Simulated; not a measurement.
Single-point calculation of C8H10GeO2Ru

The run: single-point calculation of C8H10GeO2Ru (Ru(C5H4Me)(CO)2(GeH3)). Method and program: RKS revPBE-D4/def2-TZVP.

The geometry comes from this level: r2SCAN-D4/def2-SVP.

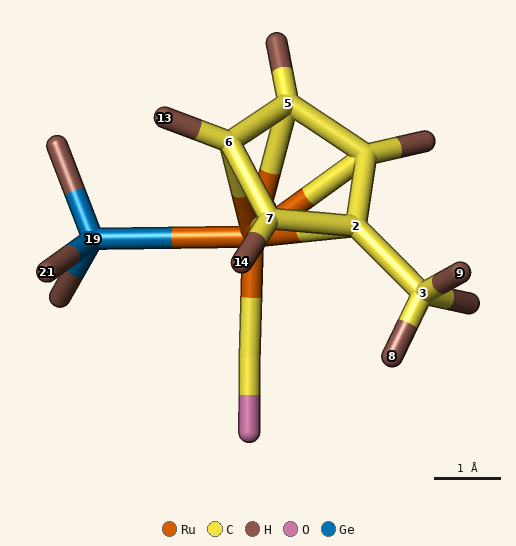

The input geometry (stick view, seen at a tilt; atoms are numbered from 1 in the order of the input). Sticks mark near contacts. Bond lengths as drawn: C–C 1.43 to 1.50 Å, C–H 1.09 to 1.10 Å, C–O 1.16 Å, C–Ru 1.85 to 2.29 Å, Ge–H 1.54 to 1.55 Å and Ge–Ru 2.47 Å.

**Input**
```yaml
crystal:
  periodic: [false, false, false]
  atoms:
    - {symbol: Ru, position_ang: [-0.262050, 0.091560, -0.636197]}
    - {symbol: C, position_ang: [0.658421, 0.753210, 1.351921]}
    - {symbol: C, position_ang: [1.852636, 1.637320, 1.522339]}
    - {symbol: C, position_ang: [-0.708057, 1.162395, 1.321534]}
    - {symbol: C, position_ang: [-1.536584, -0.011875, 1.232547]}
    - {symbol: C, position_ang: [-0.679109, -1.151083, 1.219043]}
    - {symbol: C, position_ang: [0.672291, -0.688181, 1.271351]}
    - {symbol: H, position_ang: [2.731291, 1.231300, 1.000697]}
    - {symbol: H, position_ang: [2.110268, 1.725506, 2.591384]}
    - {symbol: H, position_ang: [1.658719, 2.648393, 1.137116]}
    - {symbol: H, position_ang: [-1.062212, 2.192755, 1.370954]}
    - {symbol: H, position_ang: [-2.626060, -0.029857, 1.204643]}
    - {symbol: H, position_ang: [-0.998349, -2.192867, 1.176166]}
    - {symbol: H, position_ang: [1.563717, -1.316332, 1.286530]}
    - {symbol: C, position_ang: [1.196693, 0.346881, -1.747653]}
    - {symbol: O, position_ang: [2.139150, 0.511518, -2.399926]}
    - {symbol: C, position_ang: [-1.392518, 0.956357, -1.823451]}
    - {symbol: O, position_ang: [-2.114899, 1.515668, -2.533842]}
    - {symbol: Ge, position_ang: [-0.716482, -1.968985, -1.926534]}
    - {symbol: H, position_ang: [-2.135575, -2.510079, -1.625812]}
    - {symbol: H, position_ang: [0.269755, -3.096877, -1.535157]}
    - {symbol: H, position_ang: [-0.621057, -1.806738, -3.457652]}
basis:
  gaussian: {orbitals: def2-TZVP, initial_orbitals: start.molden}
hamiltonian: {xc: {name: revPBE}, dispersion: d4}
scf: {omitted_lower_state_checks: [starts]}
output: {orbitals: {seedname: orbitals}}
```

Launch command:
```bash
dft run in.yaml --threads 4 --pin off --events-out ev --progress --plain --max-ram 6963MiB
```

**Log**
```
Functional definition: revPBE
  name "revPBE"
  cite "Zhang & Yang, Phys. Rev. Lett. 80, 890 (1998) doi:10.1103/PhysRevLett.80.890"
  cite "Perdew, Burke & Ernzerhof, Phys. Rev. Lett. 77, 3865 (1996) doi:10.1103/PhysRevLett.77.3865"
  parameter kappa = 1.245
  parameter beta = 0.06672455060314922
  exchange = pbe_x(kappa = kappa, mu = beta*pi^2/3)
  correlation = pbe_c(beta = beta)
these checks for a lower state are left out or cut short: starts
2894 factors; their error is unknown
mean field evaluation 1: about -71655.9954 eV, gradient 1.6e1 eV
mean field evaluation 2: about -71656.2607 eV, gradient 3.3e-1 eV
mean field evaluation 4: about -71656.1865 eV, gradient 1.9e-3 eV
mean field -71656.18652661 eV, -2633.3162845451 hartree, gradient 2.2e-5 eV, S^2 0.000000; 0 other end points of the search recorded, 0 dependent functions left out
reference -71656.18660809 eV, -2633.3162875396 hartree; 61, 61 occupied and 397, 397 virtual orbitals, 2894 factors
Total energy: -71658.32964166 eV, -2633.3950425706 hartree
Checks for a lower state left out: starts
```

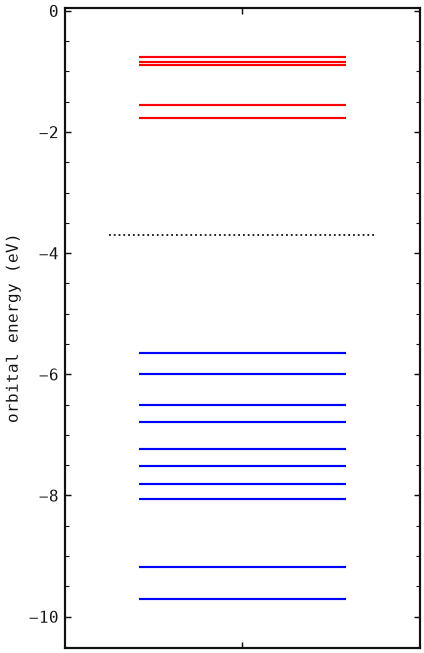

Orbital energies near the frontier; the dotted line parts filled from empty levels, and levels within 0.02 eV of each other stand side by side. Highest filled −5.65 eV, lowest empty −1.76 eV, 3.89 eV apart.

**Key numbers**

```json
{"quantity": "outcome", "value": "converged"}
{"quantity": "total energy", "value": "−71658.3296 eV"}
{"quantity": "mean-field energy", "value": "−71656.1866 eV"}
{"quantity": "dispersion energy", "value": "−2.1430 eV"}
{"quantity": "SCF solution under orbital rotations", "value": "stable"}
{"quantity": "HOMO", "value": "−5.65 eV"}
{"quantity": "LUMO", "value": "−1.76 eV"}
{"quantity": "hardware", "value": "4 threads of Arm Neoverse V2, 23 GiB of memory available, shared host"}
{"quantity": "wall time", "value": "9.5 s (CPU time 36 s)"}
{"quantity": "peak memory", "value": "1.3 GiB"}
```
